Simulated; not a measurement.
## Geometry relaxation, with input and output: Ru11HN (part 1 of 3)

System: Ru11HN (slab, 13 atoms in the cell).
Method: DFT PBE+D3(BJ), scalar-relativistic, plane waves, PAW, no spin polarisation.

The structure derives from an entry of the Crystallography Open Database. The input holds or restrains some coordinates. Forces given for the steps count only the free coordinates. Figures and captions count atoms from 1; the log counts them from 0 in places.

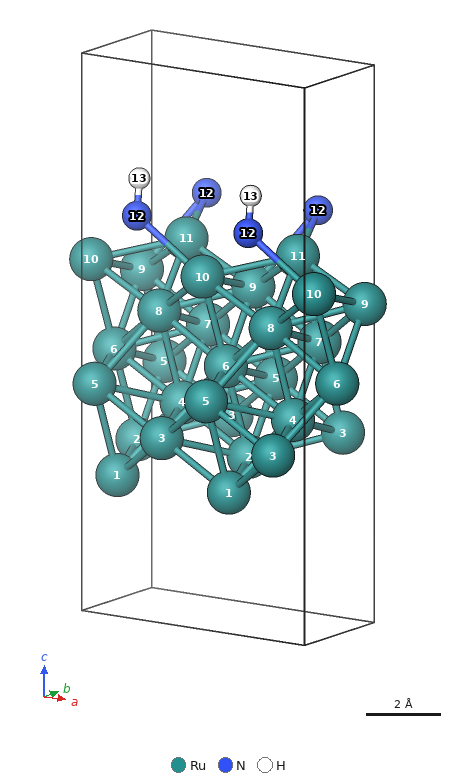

Figure 1. The input geometry (ball-and-stick view of the 2 × 1 repeat of the cell, with the vacuum cut short, seen slightly off an axis; atoms are numbered from 1 in the order of the input). An atom can appear more than once, as a periodic image.

### Input
```yaml
crystal:
  lattice:
    - [4.6723712117, 0.0, 0.0]
    - [-2.3361856059, 4.4739755844, 0.0]
    - [0.0, 0.0, 26.4302140877]
  atoms:
    - { symbol: Ru, position: [0.2348617103, 0.1363900872, 0.3216016326] }
    - { symbol: Ru, position: [0.1288063944, 0.5909461221, 0.3459306603] }
    - { symbol: Ru, position: [0.6894177452, 0.045502157, 0.3702596878] }
    - { symbol: Ru, position: [0.5833624293, 0.5000581919, 0.3945887154] }
    - { symbol: Ru, position: [0.1439737801, 0.9546142268, 0.4189177431] }
    - { symbol: Ru, position: [0.0378775243, 0.4079042769, 0.442678778] }
    - { symbol: Ru, position: [0.5938157908, 0.8613294989, 0.4669531151] }
    - { symbol: Ru, position: [0.4961306053, 0.319204879, 0.4925367275] }
    - { symbol: Ru, position: [0.0569579829, 0.7707405098, 0.5168841232] }
    - { symbol: Ru, position: [0.9451285016, 0.2239158318, 0.538135529] }
    - { symbol: Ru, position: [0.5129894468, 0.6814668603, 0.5590926731] }
    - { symbol: "N", position: [0.4677488167, 0.0430995079, 0.5969281593] }
    - { symbol: H, position: [0.4658607396, 0.0818861158, 0.6347636454] }
basis:
  ecutwfc: 420
kpoints:
  mp_grid: { grid: [7, 7, 1] }
hamiltonian:
  xc: pbe
  dispersion: d3bj
scf:
  occupations: { method: gaussian, width: 0.1 }
output:
  forces: true
  eigenvalues: true
relax:
  adjacent_minimum: "off"
  f_tol: 0.03
  max_steps: 70
  constraints: [{ sites: [0, 1, 2, 3, 4] }]
efield:
  axis: 3
  dipole_correction: true
```

Launch command:
```bash
dft run input.yaml --threads 4 --pin off --max-ram 10240MiB --backend cpu --events-out ev --progress --plain --runs-dir out
```

### The program's output
```
Engine: dft, x86_64-unknown-linux-gnu
Pseudopotentials: kind: paw
Pseudopotential: Ru, paw, valence charge 16, recommended cutoff 420 eV (normal), Ru.paw
Pseudopotential: N, paw, valence charge 5, recommended cutoff 420 eV (normal), N.paw
Pseudopotential: H, paw, valence charge 1, recommended cutoff 420 eV (normal), H.paw
Functional definition: PBE
  parameter kappa = 0.804
  parameter beta = 0.06672455060314922
  exchange = pbe_x(kappa = kappa, mu = beta*pi^2/3)
  correlation = pbe_c(beta = beta)
Crystal: 13 atoms, lattice volume = 552.499 Å³
Basis set: ecut = 420 eV, 10797 PW (Γ), exchange–correlation on 64×72×360 points (8 copies of the dense FFT grid, shifted against one another)
Bands: 110, of which v1, the nominal top of the filled ones, is band 91 counted from 1 (90 counted from 0)
Symmetry: 1 space group operations
Space group: P1 (ITA 1), of the structure as read, at distance tolerance 8.2e-5 Å
k-points: 25 of 49 (time reversal used)
Non-local potential: Ru, projectors of the file, l = 0: 3, l = 1: 2, l = 2: 2, l = 3: 1
Non-local potential: N, projectors of the file, l = 0: 2, l = 1: 2, l = 2: 1
Non-local potential: H, projectors of the file, l = 0: 2, l = 1: 1
PAW form: soft (Blöchl's): semilocal exchange-correlation on the pseudo side does not see the compensation charge
PAW one-centre angular grid: Ru, 590 points (default); XC on 64 Gauss nodes
PAW one-centre angular grid: N, 110 points (default); XC on 64 Gauss nodes
PAW one-centre angular grid: H, 110 points (default); XC on 64 Gauss nodes
Initial density: superposition of atomic densities (neutral atoms: chi_scale 0, normalization atom), corrected by the library's trained network
Initial wavefunctions: pseudopotential atomic-orbital guess
Functional: x = pbe(κ = 0.804, μ = 0.2195149727645171), c = pbe(β = 0.06672455060314922)
SCF iter   1: F=—  HF=-65060.838773 eV  |F-HF|=—  |Δ(HF+E_count)|=         —  Δρ=8.58e-3  dr2=1.76e0  ethr=1.77e-3  p=0.014 e·Å  D=4.54e-3 V/Å  ΔV_dip=-0.12 eV  dr2_dipole=3.13e-1  V_vac-E_F(+/−)=3.91/4.03 eV  ⟨swp⟩=7.9  Hψ=11867  notcnv=0
efield: sawtooth ramp at fractional position 0.9282 (placed from the atoms, in the widest stretch of the axis that holds none; the zero of the levels goes with the place), width 0.1000; the density the first Hamiltonian is built on has a dipole p = 0.014 e·Å; the dipole correction subtracts the counter field D = 4.54e-3 V/Å, which shifts the + side's vacuum level by -0.12 eV against the − side's; the planar-averaged density in the ramp window peaks in size at 4.6e-6 e/Å³
preconditioner: auto → LDOS  [metal: Δε(μ)=0.010 eV  Ē_g=4.579 eV  σ=0.100 eV  W_gap=0.06  n_scr=108 (ndim 8)  ℏωp=15.3 eV  f_vac=0.637  D(μ)=13.59/eV (n_scr^D=94)  β→1.0]
SCF iter   2: F=—  HF=-65060.817531 eV  |F-HF|=—  |Δ(HF+E_count)|=   2.12e-2  Δρ=3.26e-3  dr2=1.09e-1  ethr=9.65e-4  p=0.011 e·Å  D=3.50e-3 V/Å  ΔV_dip=-0.09 eV  dr2_dipole=1.24e-2  V_vac-E_F(+/−)=4.21/4.30 eV  ⟨swp⟩=1.4  Hψ=3188  notcnv=0  defer=99
SCF iter   3: F=—  HF=-65060.814104 eV  |F-HF|=—  |Δ(HF+E_count)|=   3.43e-3  Δρ=9.41e-4  dr2=7.13e-3  ethr=6.00e-5  p=0.013 e·Å  D=4.37e-3 V/Å  ΔV_dip=-0.12 eV  dr2_dipole=2.03e-8  V_vac-E_F(+/−)=4.20/4.32 eV  ⟨swp⟩=2.0  Hψ=3721  notcnv=0  defer=99
SCF iter   4: F=—  HF=-65060.812992 eV  |F-HF|=—  |Δ(HF+E_count)|=   1.11e-3  Δρ=1.99e-4  dr2=3.19e-4  ethr=3.92e-6  p=0.013 e·Å  D=4.30e-3 V/Å  ΔV_dip=-0.11 eV  dr2_dipole=7.92e-7  V_vac-E_F(+/−)=4.21/4.33 eV  ⟨swp⟩=2.1  Hψ=3772  notcnv=0  defer=99
SCF iter   5: F=—  HF=-65060.813070 eV  |F-HF|=—  |Δ(HF+E_count)|=   7.74e-5  Δρ=7.88e-5  dr2=7.93e-5  ethr=1.75e-7  p=0.014 e·Å  D=4.43e-3 V/Å  ΔV_dip=-0.12 eV  dr2_dipole=9.82e-7  V_vac-E_F(+/−)=4.22/4.33 eV  ⟨swp⟩=3.0  Hψ=4929  notcnv=0  defer=79
SCF iter   6: F=-65060.813086 eV  HF=-65060.813085 eV  |F-HF|=9.39e-7  |Δ(HF+E_count)|=   1.56e-5  Δρ=3.14e-5  dr2=9.72e-6  ethr=1.24e-8  p=0.014 e·Å  D=4.47e-3 V/Å  ΔV_dip=-0.12 eV  dr2_dipole=4.06e-7  V_vac-E_F(+/−)=4.22/4.34 eV  ⟨swp⟩=13.9  Hψ=12809  notcnv=0
WARN: dispersion: an atom stands within reach of a switch of its C6 between two reference coordination numbers of its element: through that C6 alone, e_disp changes by 0.025 eV or more while the distances to its neighbours run over a stretch of 0.05 Å that contains this geometry (sites counted from 0 in the run's list of atoms or, in a supercell that it derives, in that cell's: here a list of 13) — site 0 (Ru): coordination number 5.503 (about 5.27 to 5.73 with every neighbour 0.05 Å farther or nearer), switch near 5.374 between the references 8.889 (weight 1.00) and 1.858 (weight 0.00), e_disp changing by some 0.16 eV. This is how the published method behaves, and the energy and the forces stay consistent. Where you compare this geometry's total energy with another's, compare their components.e_disp too, and, where the geometries are yours to choose, keep both on one side of the switch, which a site's coordination number tells: a relaxation that ends in reach of it can search the other side under relax.adjacent_minimum: search, except where no move that the cell, the constraints and the symmetry allow carries the atom there
SCF 1 converged in 6 iterations: F = -65060.813086 eV  dr2 = 9.72e-6
  greatest PAW one-centre occupation: 0.999 electrons in one spin orbital (limit 2), on the Ru atom at site 0 (counted from 0), in its partial waves of l = 0
relax step   1: F+E_penalty+E_count = -65060.81308628 eV  Δ(F+E_penalty+E_count) = +0.000e0 eV  max|allowed force component| = 2.625e0 eV/Å  Δτ_max = 0.0000 Å  (6 SCF iters, dr2 threshold 2.25e-5 eV, accepted)
Initial density: handed on by an earlier stage of this run
Initial wavefunctions: those handed on with the density
iter 1 solved again at ethr=2.84e-4 eV; its pass at ethr=3.10e-3 eV (dr2=5.16e-1 eV) is discarded
SCF iter   1: F=—  HF=-65061.532411 eV  |F-HF|=—  |Δ(HF+E_count)|=         —  Δρ=1.02e-2  dr2=5.22e-1  ethr=2.84e-4  p=0.014 e·Å  D=4.47e-3 V/Å  ΔV_dip=-0.12 eV  dr2_dipole=8.26e-2  V_vac-E_F(+/−)=4.20/4.31 eV  ⟨swp⟩=1.9  Hψ=9616  notcnv=0  defer=187
efield: sawtooth ramp at fractional position 0.9282 (handed on by an earlier solve), width 0.1000; the density the first Hamiltonian is built on has a dipole p = 0.014 e·Å; the dipole correction subtracts the counter field D = 4.47e-3 V/Å, which shifts the + side's vacuum level by -0.12 eV against the − side's; the planar-averaged density in the ramp window peaks in size at 4.0e-7 e/Å³
preconditioner: auto → LDOS  [metal: Δε(μ)=0.003 eV  Ē_g=4.625 eV  σ=0.100 eV  W_gap=0.02  n_scr=108 (ndim 8)  ℏωp=15.3 eV  f_vac=0.639  D(μ)=14.78/eV (n_scr^D=100)  β→1.0]
SCF iter   2: F=—  HF=-65061.472871 eV  |F-HF|=—  |Δ(HF+E_count)|=   5.95e-2  Δρ=3.85e-3  dr2=9.58e-2  ethr=2.84e-4  p=0.054 e·Å  D=1.77e-2 V/Å  ΔV_dip=-0.47 eV  dr2_dipole=2.19e-3  V_vac-E_F(+/−)=3.87/4.33 eV  ⟨swp⟩=3.0  Hψ=4014  notcnv=0  defer=187
SCF iter   3: F=—  HF=-65061.464484 eV  |F-HF|=—  |Δ(HF+E_count)|=   8.39e-3  Δρ=2.39e-3  dr2=4.16e-2  ethr=5.26e-5  p=0.051 e·Å  D=1.67e-2 V/Å  ΔV_dip=-0.44 eV  dr2_dipole=4.05e-5  V_vac-E_F(+/−)=3.90/4.34 eV  ⟨swp⟩=2.8  Hψ=4413  notcnv=0  defer=204
SCF iter   4: F=—  HF=-65061.456026 eV  |F-HF|=—  |Δ(HF+E_count)|=   8.46e-3  Δρ=9.19e-4  dr2=4.58e-3  ethr=2.29e-5  p=0.054 e·Å  D=1.75e-2 V/Å  ΔV_dip=-0.46 eV  dr2_dipole=4.37e-5  V_vac-E_F(+/−)=3.87/4.33 eV  ⟨swp⟩=2.0  Hψ=4264  notcnv=0  defer=200
SCF iter   5: F=—  HF=-65061.455472 eV  |F-HF|=—  |Δ(HF+E_count)|=   5.54e-4  Δρ=3.18e-4  dr2=1.04e-3  ethr=2.52e-6  p=0.056 e·Å  D=1.82e-2 V/Å  ΔV_dip=-0.48 eV  dr2_dipole=2.69e-6  V_vac-E_F(+/−)=3.85/4.34 eV  ⟨swp⟩=3.2  Hψ=5565  notcnv=0  defer=200
SCF iter   6: F=—  HF=-65061.455416 eV  |F-HF|=—  |Δ(HF+E_count)|=   5.60e-5  Δρ=1.28e-4  dr2=1.78e-4  ethr=5.74e-7  p=0.057 e·Å  D=1.85e-2 V/Å  ΔV_dip=-0.49 eV  dr2_dipole=7.84e-6  V_vac-E_F(+/−)=3.85/4.34 eV  ⟨swp⟩=2.2  Hψ=3722  notcnv=0  defer=200
SCF iter   7: F=-65061.455433 eV  HF=-65061.455430 eV  |F-HF|=3.25e-6  |Δ(HF+E_count)|=   1.46e-5  Δρ=3.71e-5  dr2=1.70e-5  ethr=5.49e-8  p=0.057 e·Å  D=1.87e-2 V/Å  ΔV_dip=-0.49 eV  dr2_dipole=1.58e-6  V_vac-E_F(+/−)=3.84/4.34 eV  ⟨swp⟩=12.6  Hψ=13467  notcnv=0
WARN: dispersion: an atom stands within reach of a switch of its C6 between two reference coordination numbers of its element: through that C6 alone, e_disp changes by 0.025 eV or more while the distances to its neighbours run over a stretch of 0.05 Å that contains this geometry (sites counted from 0 in the run's list of atoms or, in a supercell that it derives, in that cell's: here a list of 13) — site 0 (Ru): coordination number 5.499 (about 5.27 to 5.73 with every neighbour 0.05 Å farther or nearer), switch near 5.374 between the references 8.889 (weight 1.00) and 1.858 (weight 0.00), e_disp changing by some 0.16 eV. This is how the published method behaves, and the energy and the forces stay consistent. Where you compare this geometry's total energy with another's, compare their components.e_disp too, and, where the geometries are yours to choose, keep both on one side of the switch, which a site's coordination number tells: a relaxation that ends in reach of it can search the other side under relax.adjacent_minimum: search, except where no move that the cell, the constraints and the symmetry allow carries the atom there
SCF 2 converged in 7 iterations: F = -65061.455433 eV  dr2 = 1.70e-5
relax step   2: F+E_penalty+E_count = -65061.45543349 eV  Δ(F+E_penalty+E_count) = -6.423e-1 eV  max|allowed force component| = 1.165e0 eV/Å  Δτ_max = 0.1921 Å  (7 SCF iters, dr2 threshold 1.00e-4 eV, accepted)
[... from here on the SCF iterations and repeated set-up lines of each step are left out, up to the last step ...]
SCF 3 converged in 7 iterations: F = -65061.756162 eV  dr2 = 5.00e-5
relax step   3: F+E_penalty+E_count = -65061.75616209 eV  Δ(F+E_penalty+E_count) = -3.007e-1 eV  max|allowed force component| = 1.030e0 eV/Å  Δτ_max = 0.1948 Å  (7 SCF iters, dr2 threshold 8.48e-5 eV, accepted)
SCF 4 converged in 6 iterations: F = -65061.901195 eV  dr2 = 7.82e-5
relax step   4: F+E_penalty+E_count = -65061.90119459 eV  Δ(F+E_penalty+E_count) = -1.450e-1 eV  max|allowed force component| = 9.950e-1 eV/Å  Δτ_max = 0.1949 Å  (6 SCF iters, dr2 threshold 1.00e-4 eV, accepted)
SCF 5 converged in 5 iterations: F = -65062.029394 eV  dr2 = 4.44e-5
relax step   5: F+E_penalty+E_count = -65062.02939416 eV  Δ(F+E_penalty+E_count) = -1.282e-1 eV  max|allowed force component| = 6.619e-1 eV/Å  Δτ_max = 0.1953 Å  (5 SCF iters, dr2 threshold 1.00e-4 eV, accepted)
SCF 6 converged in 5 iterations: F = -65062.166655 eV  dr2 = 3.63e-5
relax step   6: F+E_penalty+E_count = -65062.16665468 eV  Δ(F+E_penalty+E_count) = -1.373e-1 eV  max|allowed force component| = 3.145e-1 eV/Å  Δτ_max = 0.1984 Å  (5 SCF iters, dr2 threshold 1.00e-4 eV, accepted)
SCF 7 converged in 7 iterations: F = -65062.185996 eV  dr2 = 1.04e-6
relax step   7: F+E_penalty+E_count = -65062.18599645 eV  Δ(F+E_penalty+E_count) = -1.934e-2 eV  max|allowed force component| = 3.431e-1 eV/Å  Δτ_max = 0.2000 Å  (7 SCF iters, dr2 threshold 2.23e-5 eV, accepted)
SCF 8 converged in 6 iterations: F = -65062.200704 eV  dr2 = 6.90e-6
relax step   8: F+E_penalty+E_count = -65062.20070447 eV  Δ(F+E_penalty+E_count) = -1.471e-2 eV  max|allowed force component| = 2.901e-1 eV/Å  Δτ_max = 0.2000 Å  (6 SCF iters, dr2 threshold 2.66e-5 eV, accepted)
SCF 9 converged in 5 iterations: F = -65062.206012 eV  dr2 = 4.70e-6
relax step   9: F+E_penalty+E_count = -65062.20601219 eV  Δ(F+E_penalty+E_count) = -5.308e-3 eV  max|allowed force component| = 1.378e-1 eV/Å  Δτ_max = 0.0718 Å  (5 SCF iters, dr2 threshold 6.01e-5 eV, accepted)
SCF 10 converged in 5 iterations: F = -65062.208174 eV  dr2 = 6.26e-7
relax step  10: F+E_penalty+E_count = -65062.20817422 eV  Δ(F+E_penalty+E_count) = -2.162e-3 eV  max|allowed force component| = 1.437e-2 eV/Å  Δτ_max = 0.0268 Å  (5 SCF iters, dr2 threshold 4.28e-6 eV, accepted)
iter 1 solved again at ethr=3.43e-10 eV; its pass at ethr=3.10e-3 eV (dr2=6.24e-7 eV) is discarded
```

A run of the PBE+D3(BJ) relaxation behind this (13 atoms in its input) needed 2.4 min of wall time on 4 threads of AMD EPYC 9R45 (Zen 5), with a peak memory of 2.2 GiB. The host was shared, and the program was a development build.
